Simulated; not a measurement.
# Li²⁺ in 1s1: an all-electron calculation

Wanted: eigenvalues, radial structure and energy terms of the lithium ion Li2+.

Method: Dirac Kohn-Sham, exchange-only PBE, spin-unpolarised, spherical densities, point nucleus. Code: a radial shooting solver on a logarithmic mesh, Libxc functionals.

### Step 1. What is computed

```
element       : lithium (Z = 3)
charge        : +2
electrons     : 1
configuration : 1s1
```

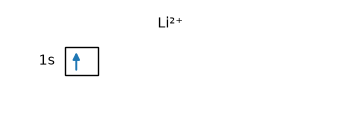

Occupation of the outer shells (arrows by Hund's rule).

In the logs a row gives level, spin channel, occupation and eigenvalue; Etot, Ekin, Encl (electron-nucleus), Eh (Hartree) and Exc are energies, all in hartree; err is the last residual, it the number of iterations.

### Step 2. The calculation

Settings of this run:

```text
Z 3
configuration 1s1 2s0 2p0
relativity Dirac
functional pbe,
spin unpolarised
j_filling energy
nucleus point
c 137.035999084
```

Launch:

```sh
python run_ks.py task.json out
```

The same process makes all the runs of this session.

Standard output:

```text
1s1/2   1   1.0000          -3.61085243
2s1/2   1   0.0000          -0.68559354
2p1/2   1   0.0000          -0.63308472
2p3/2   1   0.0000          -0.63300619
Etot -4.328469017145456
Ekin 4.329519396270607
Encl -8.826540302229706
Eh 0.9124811052691133
Exc -0.7439292164554703
err 1.7337724766164504e-10
it 13
```

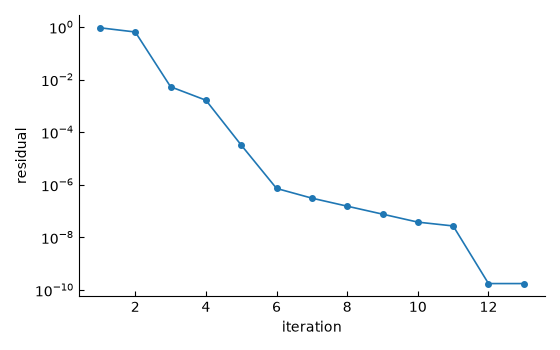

Residual of the self-consistent cycle.

### Step 3. Orbitals and density

From the orbitals of this run (lengths in bohr):

```csv
level,occupation,energy (eV),<r>,outermost maximum (interpolated),90 % within,nodes
1s1/2,1,-98.256,0.5159,0.336,0.923,0
```

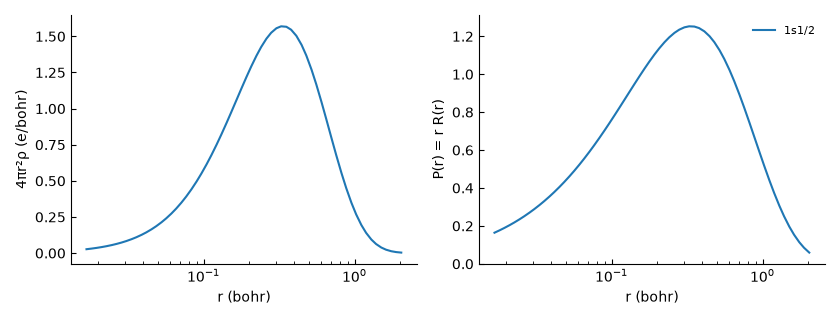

Radial density (left) and radial functions of outer levels (right).

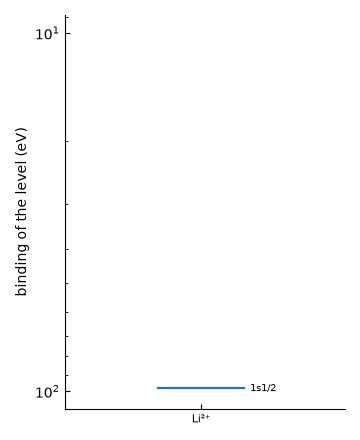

Level scheme on a logarithmic scale; filled levels blue, empty ones red.

Slater integrals of the outer shells (eV):

```csv
integral,shells,value
F0,"1s1/2, 1s1/2",49.660
```

X-ray form factor f at sin θ/λ (1/Å): 0.05: 0.99, 0.15: 0.94, 0.25: 0.85, 0.4: 0.68, 0.6: 0.46, 1: 0.19, 1.5: 0.07.

### Step 4. What came out

```
                        quantity                    value
                    total energy         -4.32847 hartree
exchange-correlation share of it                  17.19 %
                            −T/E                   1.0002
          highest occupied level        1s1/2, -98.256 eV
    most extended occupied level  1s1/2, <r> = 0.516 bohr
 radius at density 0.001 e/bohr³                1.56 bohr
    maxima of the radial density                        1
         ionisation energy, NIST       122.45 (theory) eV
```

The radial density shows 1 maxima for 1 occupied principal shells. Minus the highest eigenvalue, 98.256 eV, is 80 % of the tabulated ionisation energy (122.45 eV); the potential of a semilocal functional falls off too fast, so its top eigenvalue is too shallow. Spin polarisation and multiplet splitting are left out.

Run time: the run behind this took 0.03 s of wall time on one thread (processor not recorded).
